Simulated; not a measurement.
# YbSn₃: projected density of states

YbSn₃ in the cubic space group Pm3̄m, a = 4.861 Å. An LDA+U calculation by the program (a plane-wave cutoff of 420 eV and 8 × 8 × 8 k-points); the density of states was taken on 10 × 10 × 10 k-points. An effective U acts on Yb f (6 eV). Zero is the Fermi level.

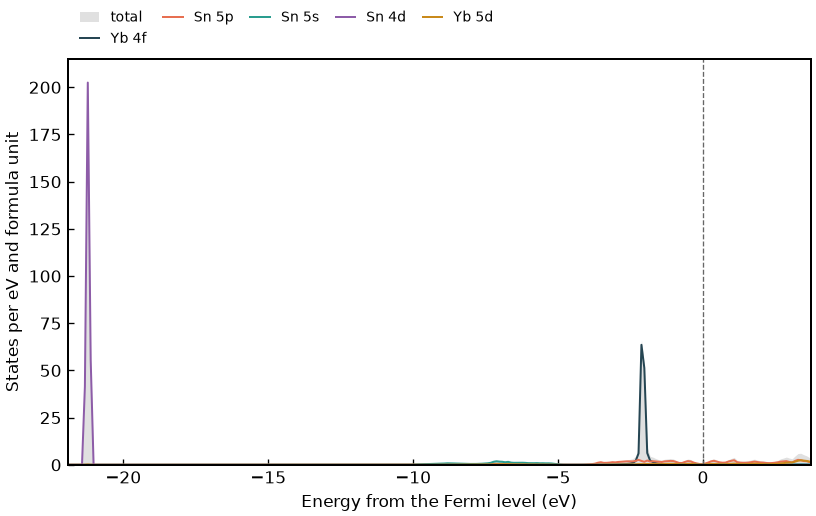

At the Fermi level the density of states is 0.67 states per eV and formula unit, mostly Sn 5p (67 %) with Yb 5d (20 %). The Fermi level lies at a dip of the curve, which within 1.5 eV rises to 3.3 below and 3.9 above. The highest peak of filled states in the plot, at about −21.2 eV, is Sn 4d alone.

Spin–orbit coupling is left out; it splits the Yb 4f level in two, over 1 eV apart.

The run (SCF, states at listed k-points, bands and DOS, LDA+U, spin-polarised, YbSn3, 4 atoms, k-mesh 8×8×8, cutoff 420 eV, dense mesh 10×10×10) took 35 s on 4 threads of Intel Xeon 6975P-C (Granite Rapids), shared host.
